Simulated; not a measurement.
# Run report: Y2Pd6H, geometry relaxation (part 1 of 2)

The run: geometry relaxation of Y2Pd6H (Pm, 9 atoms in the cell). Method and program: DFT PBE, scalar-relativistic, plane waves, PAW, no spin polarisation.

The structure derives from an entry of the Crystallography Open Database. It belongs to a series of runs on one base structure; here: 1 H put on empty site 2 of 2 host cells, relaxed. Figures and captions count atoms from 1; the log counts them from 0 in places.

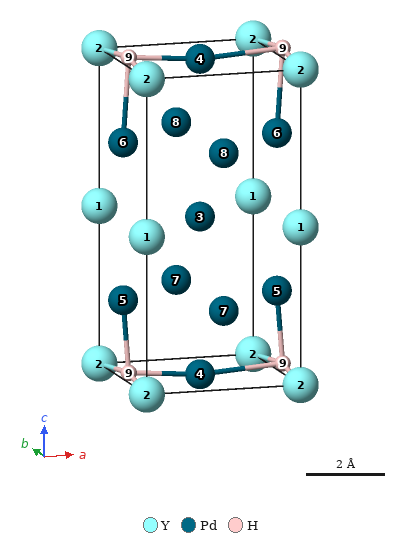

*The input geometry (ball-and-stick view of the cell of the calculation, set on other vectors, seen slightly off an axis; atoms are numbered from 1 in the order of the input). An atom can appear more than once, as a periodic image.*

Results in brief:

- outcome: converged
- space group (tolerance 0.01 Å): Pm (6)
- electrons treated: 131
- free energy: −49557.5559 eV
- Fermi energy: 16.904 eV
- gap on the k-point mesh: none (metallic)
- pressure: −0.02 GPa
- final volume: 142.54 Å³
- largest force (length of the vector) at the end: 0.009 eV/Å
- final cell: a = 8.246 Å, b = 4.159 Å, c = 4.156 Å, α = 90.00°, β = 90.00°, γ = 90.01°
- hardware: 2 threads of Intel Xeon (Sapphire Rapids), 16 GiB of memory available, shared host
- wall time: 4.9 min (CPU time 9.8 min)
- peak memory: 0.81 GiB

Input:
```yaml
crystal:
  lattice:
    - [8.2578773342, 0.0, 0.0]
    - [0.0, 4.1289386671, 0.0]
    - [0.0, 0.0, 4.1289386671]
  atoms:
    - { symbol: "Y", position: [0.5, 0.0, 0.0] }
    - { symbol: "Y", position: [0.0, 0.0, 0.0] }
    - { symbol: Pd, position: [0.5, 0.5, 0.5] }
    - { symbol: Pd, position: [0.0, 0.5, 0.5] }
    - { symbol: Pd, position: [0.25, 0.0, 0.5] }
    - { symbol: Pd, position: [0.75, 0.0, 0.5] }
    - { symbol: Pd, position: [0.25, 0.5, 0.0] }
    - { symbol: Pd, position: [0.75, 0.5, 0.0] }
    - { symbol: H, position: [0.0185185185, 0.037037037, 0.5] }
basis:
  ecutwfc: 420
kpoints:
  mp_grid: { grid: [4, 6, 6] }
hamiltonian:
  xc: pbe
scf:
  occupations: { method: gaussian, width: 0.1 }
output:
  forces: true
  stress: true
  eigenvalues: true
relax:
  adjacent_minimum: "off"
  f_tol: 0.0325
  max_steps: 70
  cell: { stress_tol: 0.24 }
```

Run as:
```bash
dft run input.yaml --threads 2 --pin off --max-ram 5120MiB --backend cpu --events-out ev --progress --plain --runs-dir out
```

Log:
```
Engine: dft, x86_64-unknown-linux-gnu
Pseudopotentials: kind: paw
Pseudopotential: Y, paw, valence charge 11, recommended cutoff 420 eV (normal), Y.paw
Pseudopotential: Pd, paw, valence charge 18, recommended cutoff 420 eV (normal), Pd.paw
Pseudopotential: H, paw, valence charge 1, recommended cutoff 420 eV (normal), H.paw
Functional definition: PBE
  parameter kappa = 0.804
  parameter beta = 0.06672455060314922
  exchange = pbe_x(kappa = kappa, mu = beta*pi^2/3)
  correlation = pbe_c(beta = beta)
Crystal: 9 atoms, lattice volume = 140.781 Å³
Basis set: ecut = 420 eV, 2763 PW (Γ), exchange–correlation on 120×60×60 points (8 copies of the dense FFT grid, shifted against one another)
Bands: 79, of which v1, the nominal top of the filled ones, is band 66 counted from 1 (65 counted from 0)
Symmetry: 2 space group operations
Space group: Pm (ITA 6), of the structure as read, at distance tolerance 5.2e-5 Å
k-points: 56 of 144 (time reversal used)
Non-local potential: Y, projectors of the file, l = 0: 3, l = 1: 2, l = 2: 2, l = 3: 1
Non-local potential: Pd, projectors of the file, l = 0: 2, l = 1: 2, l = 2: 2, l = 3: 1
Non-local potential: H, projectors of the file, l = 0: 2, l = 1: 1
PAW form: soft (Blöchl's): semilocal exchange-correlation on the pseudo side does not see the compensation charge
PAW one-centre angular grid: Y, 590 points (default); XC on 64 Gauss nodes
PAW one-centre angular grid: Pd, 590 points (default); XC on 64 Gauss nodes
PAW one-centre angular grid: H, 110 points (default); XC on 64 Gauss nodes
Initial density: superposition of atomic densities (neutral atoms: chi_scale 0, normalization atom), corrected by the library's trained network
Initial wavefunctions: pseudopotential atomic-orbital guess
Functional: x = pbe(κ = 0.804, μ = 0.2195149727645171), c = pbe(β = 0.06672455060314922)
SCF iter   1: F=—  HF=-49556.949691 eV  |F-HF|=—  |Δ(HF+E_count)|=         —  Δρ=6.93e-3  dr2=8.29e-2  ethr=1.77e-3  ⟨swp⟩=5.5  Hψ=15233  notcnv=0  defer=23
preconditioner: auto → Kerker (q_TF=auto, 2.696 Å⁻¹)  [metal: Δε(μ)=0.023 eV  Ē_g=9.169 eV  σ=0.100 eV  W_gap=0.13  n_scr=46 (ndim 8)  ℏωp=27.8 eV  f_vac=0.000  D(μ)=2.76/eV (n_scr^D=16)]
SCF iter   2: F=—  HF=-49556.941426 eV  |F-HF|=—  |Δ(HF+E_count)|=   8.26e-3  Δρ=3.35e-3  dr2=2.78e-2  ethr=6.33e-5  ⟨swp⟩=1.0  Hψ=5096  notcnv=0  defer=26
SCF iter   3: F=—  HF=-49556.936907 eV  |F-HF|=—  |Δ(HF+E_count)|=   4.52e-3  Δρ=6.32e-4  dr2=2.91e-3  ethr=2.12e-5  ⟨swp⟩=2.0  Hψ=5069  notcnv=0  defer=26
SCF iter   4: F=—  HF=-49556.936472 eV  |F-HF|=—  |Δ(HF+E_count)|=   4.35e-4  Δρ=2.52e-4  dr2=2.35e-4  ethr=2.22e-6  ⟨swp⟩=2.0  Hψ=5154  notcnv=0  defer=26
SCF iter   5: F=—  HF=-49556.936436 eV  |F-HF|=—  |Δ(HF+E_count)|=   3.61e-5  Δρ=6.49e-5  dr2=2.09e-5  ethr=1.79e-7  ⟨swp⟩=2.1  Hψ=5892  notcnv=0  defer=26
SCF iter   6: F=—  HF=-49556.936523 eV  |F-HF|=—  |Δ(HF+E_count)|=   8.68e-5  Δρ=1.56e-5  dr2=1.28e-6  ethr=1.60e-8  ⟨swp⟩=2.0  Hψ=5381  notcnv=0  defer=26
SCF iter   7: F=—  HF=-49556.936522 eV  |F-HF|=—  |Δ(HF+E_count)|=   1.26e-7  Δρ=6.73e-6  dr2=2.57e-7  ethr=9.75e-10  ⟨swp⟩=2.2  Hψ=6105  notcnv=0  defer=26
SCF iter   8: F=-49556.936522 eV  HF=-49556.936522 eV  |F-HF|=2.00e-8  |Δ(HF+E_count)|=   2.75e-8  Δρ=2.89e-6  dr2=2.35e-8  ethr=7.63e-11  ⟨swp⟩=8.4  Hψ=14657  notcnv=0
SCF 1 converged in 8 iterations: F = -49556.936522 eV  dr2 = 2.35e-8
  greatest PAW one-centre occupation: 0.999 electrons in one spin orbital (limit 2), on the Pd atom at site 6 (counted from 0), in its partial waves of l = 0
relax step   1: F+E_penalty+E_count = -49556.93652244 eV  Δ(F+E_penalty+E_count) = +0.000e0 eV  max|allowed force component| = 2.388e-1 eV/Å  Δτ_max = 0.0000 Å  P = +2.526 GPa  Ω = 140.781 Å³  (8 SCF iters, dr2 threshold 1.00e-7 eV, accepted)
Crystal: 9 atoms, lattice volume = 145.937 Å³
Basis set: ecut = 420 eV, 2825 PW (Γ), exchange–correlation on 120×60×60 points (8 copies of the dense FFT grid, shifted against one another)
Initial density: handed on by an earlier stage of this run
Initial wavefunctions: those handed on with the density
iter 1 solved again at ethr=2.27e-4 eV; its pass at ethr=3.10e-3 eV (dr2=2.97e-1 eV) is discarded
SCF iter   1: F=—  HF=-49557.155876 eV  |F-HF|=—  |Δ(HF+E_count)|=         —  Δρ=1.04e-2  dr2=2.97e-1  ethr=2.27e-4  ⟨swp⟩=1.2  Hψ=18442  notcnv=0
preconditioner: auto → Kerker (q_TF=auto, 2.680 Å⁻¹)  [metal: Δε(μ)=0.038 eV  Ē_g=9.073 eV  σ=0.100 eV  W_gap=0.21  n_scr=46 (ndim 8)  ℏωp=27.3 eV  f_vac=0.000  D(μ)=2.23/eV (n_scr^D=12)]
SCF iter   2: F=—  HF=-49557.118254 eV  |F-HF|=—  |Δ(HF+E_count)|=   3.76e-2  Δρ=5.48e-3  dr2=1.06e-1  ethr=2.27e-4  ⟨swp⟩=1.0  Hψ=4424  notcnv=0
SCF iter   3: F=—  HF=-49557.097337 eV  |F-HF|=—  |Δ(HF+E_count)|=   2.09e-2  Δρ=1.30e-3  dr2=1.10e-2  ethr=8.10e-5  ⟨swp⟩=2.0  Hψ=5162  notcnv=0
SCF iter   4: F=—  HF=-49557.095399 eV  |F-HF|=—  |Δ(HF+E_count)|=   1.94e-3  Δρ=4.54e-4  dr2=9.34e-4  ethr=8.40e-6  ⟨swp⟩=1.1  Hψ=5104  notcnv=0  defer=2
SCF iter   5: F=—  HF=-49557.095283 eV  |F-HF|=—  |Δ(HF+E_count)|=   1.17e-4  Δρ=1.14e-4  dr2=8.72e-5  ethr=7.13e-7  ⟨swp⟩=2.2  Hψ=5767  notcnv=0  defer=2
SCF iter   6: F=—  HF=-49557.095354 eV  |F-HF|=—  |Δ(HF+E_count)|=   7.12e-5  Δρ=4.72e-5  dr2=9.10e-6  ethr=6.66e-8  ⟨swp⟩=2.0  Hψ=4721  notcnv=0  defer=2
SCF iter   7: F=—  HF=-49557.095353 eV  |F-HF|=—  |Δ(HF+E_count)|=   1.02e-6  Δρ=1.75e-5  dr2=1.55e-6  ethr=6.95e-9  ⟨swp⟩=2.1  Hψ=5654  notcnv=0  defer=2
SCF iter   8: F=-49557.095352 eV  HF=-49557.095353 eV  |F-HF|=8.66e-8  |Δ(HF+E_count)|=   1.87e-7  Δρ=8.00e-6  dr2=1.15e-7  ethr=6.87e-10  ⟨swp⟩=7.4  Hψ=14869  notcnv=0
SCF 2 converged in 8 iterations: F = -49557.095352 eV  dr2 = 1.15e-7
[... from here on the iterations of each SCF are left out, up to the last one ...]
relax step   2: F+E_penalty+E_count = -49557.09535248 eV  Δ(F+E_penalty+E_count) = -1.588e-1 eV  max|allowed force component| = 1.324e-1 eV/Å  Δτ_max = 0.0431 Å  P = -2.046 GPa  Ω = 145.937 Å³  energy of the carried Pulay correction = -1.851e-3 eV  (8 SCF iters, dr2 threshold 9.00e-7 eV, accepted)
Crystal: 9 atoms, lattice volume = 143.963 Å³
Basis set: ecut = 420 eV, 2809 PW (Γ), exchange–correlation on 120×60×60 points (8 copies of the dense FFT grid, shifted against one another)
preconditioner: auto → Kerker (q_TF=auto, 2.686 Å⁻¹)  [metal: Δε(μ)=0.042 eV  Ē_g=9.045 eV  σ=0.100 eV  W_gap=0.23  n_scr=46 (ndim 8)  ℏωp=27.5 eV  f_vac=0.000  D(μ)=2.41/eV (n_scr^D=16)]
SCF 3 converged in 7 iterations: F = -49557.119808 eV  dr2 = 1.69e-7
relax step   3: F+E_penalty+E_count = -49557.11980841 eV  Δ(F+E_penalty+E_count) = -2.446e-2 eV  max|allowed force component| = 7.298e-2 eV/Å  Δτ_max = 0.0359 Å  P = -0.340 GPa  Ω = 143.963 Å³  energy of the carried Pulay correction = -1.150e-3 eV  (7 SCF iters, dr2 threshold 9.00e-7 eV, accepted)
Crystal: 9 atoms, lattice volume = 143.660 Å³
preconditioner: auto → Kerker (q_TF=auto, 2.687 Å⁻¹)  [metal: Δε(μ)=0.088 eV  Ē_g=9.084 eV  σ=0.100 eV  W_gap=0.46  n_scr=46 (ndim 8)  ℏωp=27.5 eV  f_vac=0.000  D(μ)=1.96/eV (n_scr^D=8)]
SCF 4 converged in 7 iterations: F = -49557.129317 eV  dr2 = 1.03e-7
relax step   4: F+E_penalty+E_count = -49557.12931658 eV  Δ(F+E_penalty+E_count) = -9.508e-3 eV  max|allowed force component| = 5.917e-2 eV/Å  Δτ_max = 0.0811 Å  P = +0.030 GPa  Ω = 143.660 Å³  energy of the carried Pulay correction = -1.042e-3 eV  (7 SCF iters, dr2 threshold 3.52e-7 eV, accepted)
Crystal: 9 atoms, lattice volume = 144.021 Å³
Basis set: ecut = 420 eV, 2805 PW (Γ), exchange–correlation on 120×60×60 points (8 copies of the dense FFT grid, shifted against one another)
preconditioner: auto → Kerker (q_TF=auto, 2.686 Å⁻¹)  [metal: Δε(μ)=0.087 eV  Ē_g=9.089 eV  σ=0.100 eV  W_gap=0.41  n_scr=46 (ndim 8)  ℏωp=27.5 eV  f_vac=0.000  D(μ)=1.28/eV (n_scr^D=2)]
SCF 5 converged in 8 iterations: F = -49557.145640 eV  dr2 = 2.41e-8
relax step   5: F+E_penalty+E_count = -49557.14563961 eV  Δ(F+E_penalty+E_count) = -1.632e-2 eV  max|allowed force component| = 2.724e-2 eV/Å  Δτ_max = 0.2000 Å  P = +0.041 GPa  Ω = 144.021 Å³  energy of the carried Pulay correction = -1.171e-3 eV  (8 SCF iters, dr2 threshold 2.19e-7 eV, accepted)
Crystal: 9 atoms, lattice volume = 144.420 Å³
Basis set: ecut = 420 eV, 2813 PW (Γ), exchange–correlation on 120×60×60 points (8 copies of the dense FFT grid, shifted against one another)
preconditioner: auto → Kerker (q_TF=auto, 2.684 Å⁻¹)  [metal: Δε(μ)=0.022 eV  Ē_g=9.079 eV  σ=0.100 eV  W_gap=0.12  n_scr=46 (ndim 8)  ℏωp=27.5 eV  f_vac=0.000  D(μ)=1.29/eV (n_scr^D=2)]
SCF 6 converged in 9 iterations: F = -49557.151860 eV  dr2 = 1.93e-9
relax step   6: F+E_penalty+E_count = -49557.15186015 eV  Δ(F+E_penalty+E_count) = -6.221e-3 eV  max|allowed force component| = 5.516e-2 eV/Å  Δτ_max = 0.1621 Å  P = -0.007 GPa  Ω = 144.420 Å³  energy of the carried Pulay correction = -1.313e-3 eV  (9 SCF iters, accepted)
Crystal: 9 atoms, lattice volume = 144.960 Å³
Basis set: ecut = 420 eV, 2795 PW (Γ), exchange–correlation on 120×60×60 points (8 copies of the dense FFT grid, shifted against one another)
preconditioner: auto → Kerker (q_TF=auto, 2.683 Å⁻¹)  [metal: Δε(μ)=0.017 eV  Ē_g=9.056 eV  σ=0.100 eV  W_gap=0.10  n_scr=46 (ndim 8)  ℏωp=27.4 eV  f_vac=0.000  D(μ)=2.03/eV (n_scr^D=8)]
SCF 7 converged in 8 iterations: F = -49557.164366 eV  dr2 = 4.48e-8
relax step   7: F+E_penalty+E_count = -49557.16436614 eV  Δ(F+E_penalty+E_count) = -1.251e-2 eV  max|allowed force component| = 2.585e-1 eV/Å  Δτ_max = 0.1939 Å  P = -0.318 GPa  Ω = 144.960 Å³  energy of the carried Pulay correction = -1.505e-3 eV  (8 SCF iters, dr2 threshold 1.90e-7 eV, accepted)
Crystal: 9 atoms, lattice volume = 144.968 Å³
Basis set: ecut = 420 eV, 2797 PW (Γ), exchange–correlation on 120×60×60 points (8 copies of the dense FFT grid, shifted against one another)
preconditioner: auto → Kerker (q_TF=auto, 2.683 Å⁻¹)  [metal: Δε(μ)=0.004 eV  Ē_g=9.040 eV  σ=0.100 eV  W_gap=0.02  n_scr=46 (ndim 8)  ℏωp=27.4 eV  f_vac=0.000  D(μ)=2.08/eV (n_scr^D=8)]
SCF 8 converged in 7 iterations: F = -49557.197251 eV  dr2 = 4.83e-7
relax step   8: F+E_penalty+E_count = -49557.19725095 eV  Δ(F+E_penalty+E_count) = -3.288e-2 eV  max|allowed force component| = 3.672e-1 eV/Å  Δτ_max = 0.1950 Å  P = -0.286 GPa  Ω = 144.968 Å³  energy of the carried Pulay correction = -1.508e-3 eV  (7 SCF iters, dr2 threshold 9.00e-7 eV, accepted)
Crystal: 9 atoms, lattice volume = 145.110 Å³
Basis set: ecut = 420 eV, 2803 PW (Γ), exchange–correlation on 120×60×60 points (8 copies of the dense FFT grid, shifted against one another)
preconditioner: auto → Kerker (q_TF=auto, 2.682 Å⁻¹)  [metal: Δε(μ)=0.022 eV  Ē_g=9.035 eV  σ=0.100 eV  W_gap=0.12  n_scr=48 (ndim 8)  ℏωp=27.4 eV  f_vac=0.000  D(μ)=1.79/eV (n_scr^D=2)]
SCF 9 converged in 6 iterations: F = -49557.230231 eV  dr2 = 7.86e-7
relax step   9: F+E_penalty+E_count = -49557.23023074 eV  Δ(F+E_penalty+E_count) = -3.298e-2 eV  max|allowed force component| = 4.871e-1 eV/Å  Δτ_max = 0.1949 Å  P = -0.542 GPa  Ω = 145.110 Å³  energy of the carried Pulay correction = -1.559e-3 eV  (6 SCF iters, dr2 threshold 9.00e-7 eV, accepted)
Crystal: 9 atoms, lattice volume = 144.610 Å³
preconditioner: auto → Kerker (q_TF=auto, 2.684 Å⁻¹)  [metal: Δε(μ)=0.058 eV  Ē_g=9.043 eV  σ=0.100 eV  W_gap=0.31  n_scr=48 (ndim 8)  ℏωp=27.4 eV  f_vac=0.000  D(μ)=1.50/eV (n_scr^D=2)]
SCF 10 converged in 7 iterations: F = -49557.311088 eV  dr2 = 8.71e-7
relax step  10: F+E_penalty+E_count = -49557.31108765 eV  Δ(F+E_penalty+E_count) = -8.086e-2 eV  max|allowed force component| = 1.855e-1 eV/Å  Δτ_max = 0.1903 Å  P = -0.338 GPa  Ω = 144.610 Å³  energy of the carried Pulay correction = -1.381e-3 eV  (7 SCF iters, dr2 threshold 9.00e-7 eV, accepted)
Crystal: 9 atoms, lattice volume = 144.091 Å³
Basis set: ecut = 420 eV, 2799 PW (Γ), exchange–correlation on 120×60×60 points (8 copies of the dense FFT grid, shifted against one another)
preconditioner: auto → Kerker (q_TF=auto, 2.685 Å⁻¹)  [metal: Δε(μ)=0.080 eV  Ē_g=9.054 eV  σ=0.100 eV  W_gap=0.38  n_scr=48 (ndim 8)  ℏωp=27.5 eV  f_vac=0.000  D(μ)=1.22/eV (n_scr^D=2)]
SCF 11 converged in 8 iterations: F = -49557.374926 eV  dr2 = 2.76e-8
relax step  11: F+E_penalty+E_count = -49557.37492642 eV  Δ(F+E_penalty+E_count) = -6.384e-2 eV  max|allowed force component| = 1.607e-1 eV/Å  Δτ_max = 0.1949 Å  P = -0.200 GPa  Ω = 144.091 Å³  energy of the carried Pulay correction = -1.196e-3 eV  (8 SCF iters, dr2 threshold 9.00e-7 eV, accepted)
Crystal: 9 atoms, lattice volume = 143.418 Å³
Basis set: ecut = 420 eV, 2789 PW (Γ), exchange–correlation on 120×60×60 points (8 copies of the dense FFT grid, shifted against one another)
preconditioner: auto → Kerker (q_TF=auto, 2.687 Å⁻¹)  [metal: Δε(μ)=0.060 eV  Ē_g=9.071 eV  σ=0.100 eV  W_gap=0.30  n_scr=46 (ndim 8)  ℏωp=27.6 eV  f_vac=0.000  D(μ)=1.05/eV (n_scr^D=2)]
SCF 12 converged in 7 iterations: F = -49557.447502 eV  dr2 = 8.49e-7
relax step  12: F+E_penalty+E_count = -49557.44750210 eV  Δ(F+E_penalty+E_count) = -7.258e-2 eV  max|allowed force component| = 1.854e-1 eV/Å  Δτ_max = 0.1951 Å  P = +0.084 GPa  Ω = 143.418 Å³  energy of the carried Pulay correction = -9.548e-4 eV  (7 SCF iters, dr2 threshold 9.00e-7 eV, accepted)
Crystal: 9 atoms, lattice volume = 143.082 Å³
Basis set: ecut = 420 eV, 2773 PW (Γ), exchange–correlation on 120×60×60 points (8 copies of the dense FFT grid, shifted against one another)
preconditioner: auto → Kerker (q_TF=auto, 2.688 Å⁻¹)  [metal: Δε(μ)=0.020 eV  Ē_g=9.077 eV  σ=0.100 eV  W_gap=0.11  n_scr=46 (ndim 8)  ℏωp=27.6 eV  f_vac=0.000  D(μ)=1.05/eV (n_scr^D=2)]
SCF 13 converged in 7 iterations: F = -49557.510476 eV  dr2 = 7.91e-7
relax step  13: F+E_penalty+E_count = -49557.51047615 eV  Δ(F+E_penalty+E_count) = -6.297e-2 eV  max|allowed force component| = 1.166e-1 eV/Å  Δτ_max = 0.1950 Å  P = -0.011 GPa  Ω = 143.082 Å³  energy of the carried Pulay correction = -8.342e-4 eV  (7 SCF iters, dr2 threshold 9.00e-7 eV, accepted)
Crystal: 9 atoms, lattice volume = 142.464 Å³
Basis set: ecut = 420 eV, 2767 PW (Γ), exchange–correlation on 120×60×60 points (8 copies of the dense FFT grid, shifted against one another)
preconditioner: auto → Kerker (q_TF=auto, 2.690 Å⁻¹)  [metal: Δε(μ)=0.025 eV  Ē_g=9.093 eV  σ=0.100 eV  W_gap=0.14  n_scr=46 (ndim 8)  ℏωp=27.7 eV  f_vac=0.000  D(μ)=0.97/eV (n_scr^D=2)]
SCF 14 converged in 7 iterations: F = -49557.547978 eV  dr2 = 6.85e-7
relax step  14: F+E_penalty+E_count = -49557.54797764 eV  Δ(F+E_penalty+E_count) = -3.750e-2 eV  max|allowed force component| = 1.357e-1 eV/Å  Δτ_max = 0.1951 Å  P = +0.316 GPa  Ω = 142.464 Å³  energy of the carried Pulay correction = -6.115e-4 eV  (7 SCF iters, dr2 threshold 9.00e-7 eV, accepted)
Crystal: 9 atoms, lattice volume = 142.535 Å³
preconditioner: auto → Kerker (q_TF=auto, 2.690 Å⁻¹)  [metal: Δε(μ)=0.037 eV  Ē_g=9.099 eV  σ=0.100 eV  W_gap=0.20  n_scr=46 (ndim 8)  ℏωp=27.6 eV  f_vac=0.000  D(μ)=0.87/eV (n_scr^D=2)]
SCF 15 converged in 7 iterations: F = -49557.555311 eV  dr2 = 1.27e-7
relax step  15: F+E_penalty+E_count = -49557.55531149 eV  Δ(F+E_penalty+E_count) = -7.334e-3 eV  max|allowed force component| = 7.134e-3 eV/Å  Δτ_max = 0.1036 Å  P = -0.013 GPa  Ω = 142.535 Å³  energy of the carried Pulay correction = -6.372e-4 eV  (7 SCF iters, dr2 threshold 9.00e-7 eV, accepted)
Initial wavefunctions: pseudopotential atomic-orbital guess (no wavefunctions were taken with the density)
iter 1 solved again at ethr=5.64e-9 eV; its pass at ethr=3.10e-3 eV (dr2=7.38e-6 eV) is discarded
SCF iter   1: F=—  HF=-49557.555901 eV  |F-HF|=—  |Δ(HF+E_count)|=         —  Δρ=5.77e-5  dr2=3.88e-7  ethr=5.64e-9  ⟨swp⟩=3.5  Hψ=27691  notcnv=0
preconditioner: auto → Kerker (q_TF=auto, 2.690 Å⁻¹)  [metal: Δε(μ)=0.046 eV  Ē_g=9.099 eV  σ=0.100 eV  W_gap=0.25  n_scr=46 (ndim 8)  ℏωp=27.6 eV  f_vac=0.000  D(μ)=0.86/eV (n_scr^D=2)]
SCF iter   2: F=—  HF=-49557.555903 eV  |F-HF|=—  |Δ(HF+E_count)|=   1.41e-6  Δρ=2.94e-5  dr2=1.39e-7  ethr=2.96e-10  ⟨swp⟩=2.7  Hψ=7614  notcnv=0
SCF iter   3: F=—  HF=-49557.555906 eV  |F-HF|=—  |Δ(HF+E_count)|=   3.44e-6  Δρ=3.03e-6  dr2=2.09e-8  ethr=1.06e-10  ⟨swp⟩=2.9  Hψ=7219  notcnv=0
SCF iter   4: F=—  HF=-49557.555906 eV  |F-HF|=—  |Δ(HF+E_count)|=   1.76e-8  Δρ=9.48e-7  dr2=6.18e-9  ethr=1.59e-11  ⟨swp⟩=2.0  Hψ=4480  notcnv=0
iter 5 did not close the SCF: its close was put off for the readings that it lacked (scf_convergence_deferred on its scf_iter line)
SCF iter   5: F=-49557.555906 eV  HF=-49557.555906 eV  |F-HF|=1.89e-10  |Δ(HF+E_count)|=  8.88e-10  Δρ=2.35e-7  dr2=2.60e-10  ethr=4.72e-12  ⟨swp⟩=1.8  Hψ=5338  notcnv=0
SCF iter   6: F=-49557.555906 eV  HF=-49557.555906 eV  |F-HF|=7.28e-12  |Δ(HF+E_count)|=  1.46e-11  Δρ=6.85e-8  dr2=1.53e-11  ethr=1.00e-12  ⟨swp⟩=2.0  Hψ=10914  notcnv=0
SCF 16 converged in 6 iterations: F = -49557.555906 eV  dr2 = 1.53e-11
relax step  16: F+E_penalty+E_count = -49557.55590614 eV  Δ(F+E_penalty+E_count) = -5.946e-4 eV  max|allowed force component| = 7.109e-3 eV/Å  Δτ_max = 0.0000 Å  P = -0.020 GPa  Ω = 142.535 Å³  stress off target by 4.26e-2 GPa  SCF on the basis re-selected at this cell (its energy is not comparable with the rows above)  (6 SCF iters)
```

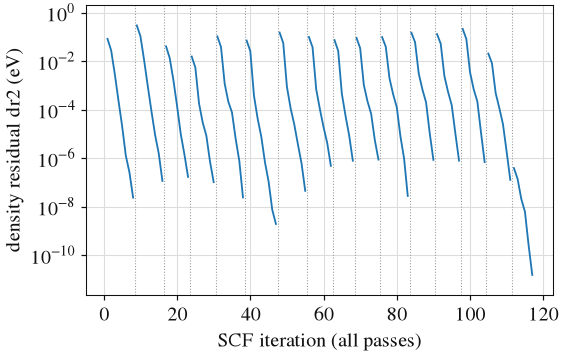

*Convergence of the self-consistent field: density residual dr2 against the SCF iteration. The dotted lines part the SCF passes of the relaxation: geometry steps, rejected trials and re-solves on a re-selected basis.*

The 16 passes take 6 to 9 iterations each, 117 in all.

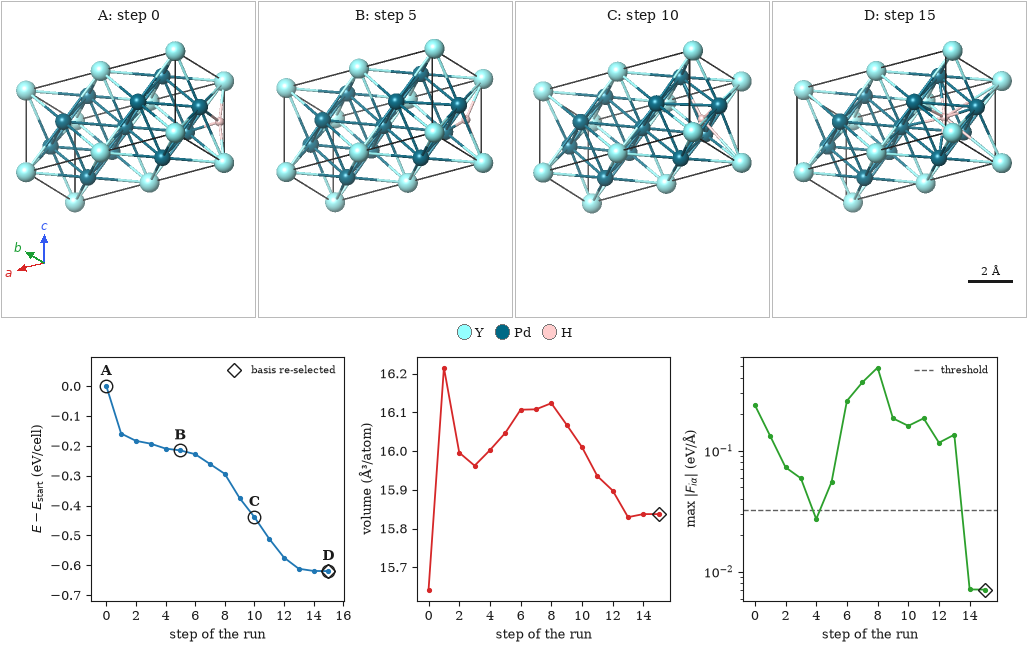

*Frames of the relaxation (ball-and-stick view of the cell of the calculation, seen at an oblique angle) above the curves, on which the letters mark them (the first geometry is step 0 here and step 1 in the log).*
